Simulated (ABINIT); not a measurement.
**A GW chain in ABINIT: AlN (P6_3/mmc)**

Aim: the G0W0 gap of AlN (P6_3/mmc) on LDA, step by step.

Calculated with ABINIT 10.8.3; LDA and many-body steps on it, plane waves.

## 1. The starting structure

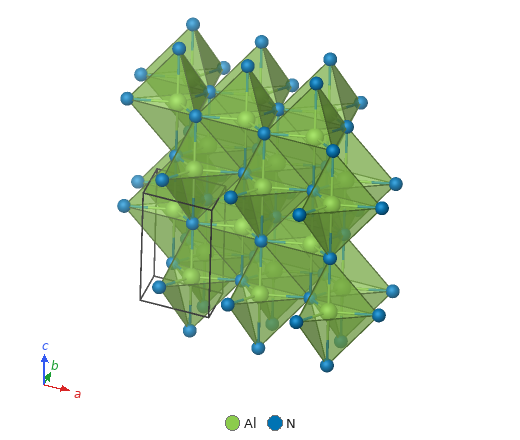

The starting structure, seen slightly off an axis (aluminium green, nitrogen blue). 3×2×2 cells are drawn. Some periodic images of atoms are drawn too.

The cell and positions are those that the Materials Project relaxed with its own functionals (PBE, PBE+U or r2SCAN), kept fixed. This is not the form that AlN usually takes at ambient conditions.

## 2. Ground state

This step: ABINIT 10.8.3; DFT, LDA, plane waves, norm-conserving pseudopotentials.

The ground-state density comes first.

The input, run.abi:

```
acell 3*1.0 Angstrom
rprim 
  3.312115741816 -0.000000000004 0.000000000000
  -1.656057870905 2.868376372688 0.000000000000
  0.000000000000 0.000000000000 4.187563000000
ntypat 2
znucl 13 7
natom 4
typat 1 1 2 2
xred 
  0.333333333333 0.666666666667 0.750000000000
  0.666666666667 0.333333333333 0.250000000000
  0.333333333333 0.666666666667 0.250000000000
  0.666666666667 0.333333333333 0.750000000000
pp_dirpath "pseudos"
pseudos "Al.upf, N.upf"
ecut 36
ngkpt 6 6 6
nshiftk 1
shiftk 0 0 0
kptopt 1
chksymbreak 0
nband 14
occopt 1
tolvrs 1e-10
nstep 60
prtwf 0
optforces 0
optstress 0
indata_prefix "in"
outdata_prefix "out"
tmpdata_prefix "tmp"
```

The run is started by

```
OMP_NUM_THREADS=1 mpirun -n 4 abinit run.abi > log
```

Numbers of over 12 decimals in the logs are rounded to 6 here.

The program printed:

```text
.Version 10.8.3 of ABINIT. v10.8.2 released Aug 2026.

 Symmetries : space group P6_3/m m c (#194); Bravais hP (primitive hexag.)
================================================================================
 Values of the parameters that define the memory need of the present run
     intxc =       0    ionmov =       0      iscf =       7    lmnmax =       6
     lnmax =       6     mgfft =      45  mpssoang =       3    mqgrid =    3001
     natom =       4  nloc_mem =       1    nspden =       1   nspinor =       1
    nsppol =       1      nsym =      24    n1xccc =    2501    ntypat =       2
    occopt =       1   xclevel =       1
-    mband =          14        mffmem =           1         mkmem =           7
       mpw =        2800          nfft =       58320          nkpt =          28
================================================================================
  Rough estimation (10% accuracy) of disk space for files :
================================================================================

--------------------------------------------------------------------------------
------------- Echo of variables that govern the present computation ------------
--------------------------------------------------------------------------------
 -outvars: echo values of preprocessed input variables --------
            acell      1.8897261259E+00  1.8897261259E+00  1.8897261259E+00 Bohr

      chksymbreak           0
             ecut      3.60000000E+01 Hartree
-          fftalg         312

              ixc       -1012
              kpt      0.00000000E+00  0.00000000E+00  0.00000000E+00
                       1.66666667E-01  0.00000000E+00  0.00000000E+00
                       3.33333333E-01  0.00000000E+00  0.00000000E+00
                       5.00000000E-01  0.00000000E+00  0.00000000E+00
                       1.66666667E-01  1.66666667E-01  0.00000000E+00
                       3.33333333E-01  1.66666667E-01  0.00000000E+00
                       3.33333333E-01  3.33333333E-01  0.00000000E+00
                       0.00000000E+00  0.00000000E+00  1.66666667E-01
                       1.66666667E-01  0.00000000E+00  1.66666667E-01
   [... 17 further rows ...]
                       3.33333333E-01  1.66666667E-01  5.00000000E-01
                       3.33333333E-01  3.33333333E-01  5.00000000E-01
         kptrlatt        6    0    0      0    6    0      0    0    6
          kptrlen      3.75539499E+01
P           mkmem           7
            natom           4
            nband          14
            ngfft          36      36      45
             nkpt          28
            nstep          60
             nsym          24
           ntypat           2
              occ      2.000000  2.000000  2.000000  2.000000  2.000000  2.000000
                       2.000000  2.000000  0.000000  0.000000  0.000000  0.000000
                       0.000000  0.000000
        optforces           0
        optstress           0
            prtwf           0
            rprim      3.3121157418E+00 -4.0000000000E-12  0.0000000000E+00
[...]
spgroup         194

           tolvrs      1.00000000E-10

             xred      3.3333333333E-01  6.6666666667E-01  7.5000000000E-01
[...]
znucl       13.00000    7.00000

================================================================================

 chkinp: Checking input parameters for consistency.

================================================================================
== DATASET  1 ==================================================================
-   mpi_nproc: 4, omp_nthreads: 1 (-1 if OMP is not activated)

--- !DatasetInfo
iteration_state: {dtset: 1, }
dimensions: {natom: 4, nkpt: 28, mband: 14, nsppol: 1, nspinor: 1, nspden: 1, mpw: 2800, }
cutoff_energies: {ecut:  36.0, pawecutdg:  -1.0, }
electrons: {nelect:   1.60000000E+01, charge:   0.00000000E+00, occopt:   1.00000000E+00, tsmear:   1.00000000E-02, }

 Real(R)+Recip(G) space primitive vectors, cartesian coordinates (Bohr,Bohr^-1):
 R(1)=  6.2589916  0.0000000  0.0000000  G(1)=  0.1597701  0.0922433  0.0000000
 R(2)= -3.1294958  5.4204458  0.0000000  G(2)=  0.0000000  0.1844867  0.0000000
 R(3)=  0.0000000  0.0000000  7.9133472  G(3)=  0.0000000  0.0000000  0.1263688
 Unit cell volume ucvol=  2.6847237E+02 bohr^3
 Angles (23,13,12)=  9.00000000E+01  9.00000000E+01  1.20000000E+02 degrees

 getcut: wavevector=  0.0000  0.0000  0.0000  ngfft=  36  36  45
         ecut(hartree)=     36.000   => boxcut(ratio)=   2.05862

--- Pseudopotential description ------------------------------------------------
- Al Generated using ONCVPSP code by D. R. Hamann
- 13.00000   3.00000  180309                  znucl, zion, pspdat
12 -1012 2 -1 1854                            pspcod,pspxc,lmax,lloc,mmax
     nproj     2     2     2
  pspatm : epsatm=    0.57439143
         --- l  ekb(1:nproj) -->
[...]
pspatm: atomic psp has been read  and splines computed

- N Generated using ONCVPSP code by D. R. Hamann
-  7.00000   5.00000  180309                  znucl, zion, pspdat
12 -1012 1 -1 1058                            pspcod,pspxc,lmax,lloc,mmax
     nproj     2     2     0
  pspatm : epsatm=    5.30777321
         --- l  ekb(1:nproj) -->
[...]
pspatm: atomic psp has been read  and splines computed

   1.88229268E+02                                ecore*ucvol(ha*bohr**3)
--------------------------------------------------------------------------------

_setup2: Arith. and geom. avg. npw (full set) are    2770.097    2770.078

================================================================================

--- !BeginCycle
iteration_state: {dtset: 1, }
solver: {iscf: 7, nstep: 60, nline: 4, wfoptalg: 0, }
tolerances: {tolvrs: 1.00E-10, }

     iter   Etot(hartree)      deltaE(h)  residm     vres2
 ETOT  1  -25.364554650060    -2.536E+01 9.501E-02 9.773E+02
 ETOT  2  -25.433954184157    -6.940E-02 4.963E-02 7.267E+02
 ETOT  3  -25.670472669192    -2.365E-01 2.303E-02 2.857E+00
 ETOT  4  -25.671490715451    -1.018E-03 6.490E-03 6.610E-02
 ETOT  5  -25.671504993483    -1.428E-05 7.510E-03 1.440E-03
 ETOT  6  -25.671505136974    -1.435E-07 7.378E-03 9.892E-05
 ETOT  7  -25.671505175340    -3.837E-08 3.906E-03 1.504E-06
 ETOT  8  -25.671505175913    -5.735E-10 1.571E-03 9.397E-10
 ETOT  9  -25.671505175914    -1.883E-13 4.447E-04 4.426E-11

 At SCF step    9       vres2   =  4.43E-11 < tolvrs=  1.00E-10 =>converged.

--- !ResultsGS
iteration_state: {dtset: 1, }
comment   : Summary of ground state results
lattice_vectors:
- [  6.2589916,  -0.0000000,   0.0000000, ]
- [ -3.1294958,   5.4204458,   0.0000000, ]
- [  0.0000000,   0.0000000,   7.9133472, ]
lattice_lengths: [   6.25899,    6.25899,    7.91335, ]
lattice_angles: [ 90.000,  90.000, 120.000, ] # degrees, (23, 13, 12)
lattice_volume:   2.6847237E+02
convergence: {deltae: -1.883E-13, res2:  4.426E-11, residm:  4.447E-04, diffor:  0.000E+00, }
etotal    :  -2.56715052E+01
entropy   :   0.00000000E+00
fermie    :   2.74842722E-01
cartesian_stress_tensor: null
pressure_GPa: null
xred      :
- [  3.3333E-01,   6.6667E-01,   7.5000E-01, Al]
- [  6.6667E-01,   3.3333E-01,   2.5000E-01, Al]
- [  3.3333E-01,   6.6667E-01,   2.5000E-01,  N]
- [  6.6667E-01,   3.3333E-01,   7.5000E-01,  N]
cartesian_forces: null
force_length_stats: {min: null, max: null, mean: null, }

 Integrated electronic density in atomic spheres:
 ------------------------------------------------
 Atom  Sphere_radius  Integrated_density
[...]
4        2.00000          5.36280081
================================================================================

 ----iterations are completed or convergence reached----

 Mean square residual over all n,k,spin=   32.094E-07; max=  44.470E-05
 reduced coordinates (array xred) for    4 atoms
       0.333333333333      0.666666666667      0.750000000000
       0.666666666667      0.333333333333      0.250000000000
       0.333333333333      0.666666666667      0.250000000000
       0.666666666667      0.333333333333      0.750000000000
 rms dE/dt=  0.0000E+00; max dE/dt=  0.0000E+00; dE/dt below (all hartree)
    1       0.000000000000      0.000000000000      0.000000000000
    2       0.000000000000      0.000000000000      0.000000000000
    3       0.000000000000      0.000000000000      0.000000000000
    4       0.000000000000      0.000000000000      0.000000000000

 cartesian coordinates (angstrom) at end:
    1      2e-12     1.912251     3.140672
    2      1.656058     0.956125     1.046891
    3      2e-12     1.912251     1.046891
    4      1.656058     0.956125     3.140672
 length scales=  1.889726125908  1.889726125908  1.889726125908 bohr
              =  1.000000000000  1.000000000000  1.000000000000 angstroms
 prteigrs : about to open file out_EIG
 Fermi (or HOMO) energy (hartree) =   0.27484   Average Vxc (hartree)=  -0.41157
 Eigenvalues (hartree) for nkpt=  28  k points:
 kpt#   1, nband= 14, wtk=  0.00463, kpt=  0.0000  0.0000  0.0000 (reduced coord)
  -0.33554   -0.19833    0.02160    0.15479    0.15479    0.21596    0.21596    0.27484
   0.39603    0.43142    0.57190    0.57190    0.68118    0.68119
 prteigrs : prtvol=0 or 1, do not print more k-points.

--- !EnergyTerms
iteration_state     : {dtset: 1, }
comment             : Components of total free energy in Hartree
kinetic             :  1.64485010922273E+01
hartree             :  5.55346338320609E+00
xc                  : -8.51495491632122E+00
Ewald energy        : -2.21794904122372E+01
psp_core            :  7.01112252912072E-01
local_psp           : -1.61982292738656E+01
non_local_psp       : -1.48190730183494E+00
total_energy        : -2.56715051759135E+01
total_energy_eV     : -6.98557242857483E+02
band_energy         :  6.22492492155992E-01

== END DATASET(S) ==============================================================
================================================================================

 -outvars: echo values of variables after computation  --------
           etotal     -2.5671505176E+01
            nband          14
             nkpt          28
          spgroup         194
 [... the other variables as echoed above ...]

 Calculation completed.
```

The job ended after 11 s (4 MPI ranks of Arm Neoverse V1, shared host; peak memory 0.3 GiB; 43 s of CPU time).

Numbers from this step:

```yaml
total_energy: -698.5572 eV
gap: 3.298 eV
k_of_the_valence_top: 0, 0, 0
k_of_the_conduction_bottom: 0, 0, 0
least_direct_gap: 3.298 eV
```

The gap is direct, at Γ.

[end of part 1 of 3]

[Paths, hosts, dates, memory and timing lines, banners, echoed tables and standing remarks are left out of the program output.]

[Logs are printed without paths, hosts, clocks, repeated set-up lines and the standing remarks that a program may print on its own settings, such as how far it seeks lower states.]

[Runs of the session that timed out or met a known fault of the program may be left out.]

[Hosts, paths, dates, database ids (printed as entryN), source tags and the programs' standing remarks are cut or masked in the printed files.]

[G0W0 gaps are taken among the corrected bands and points alone; a level outside them can change the order at an edge.]

[Where the unnamed code stands beside ABINIT at settings called matched, ABINIT's density can come from a denser mesh and the files from another edition; pairs whose starting gaps differed by over 0.03 eV were left out, so agreement reads better than it is.]
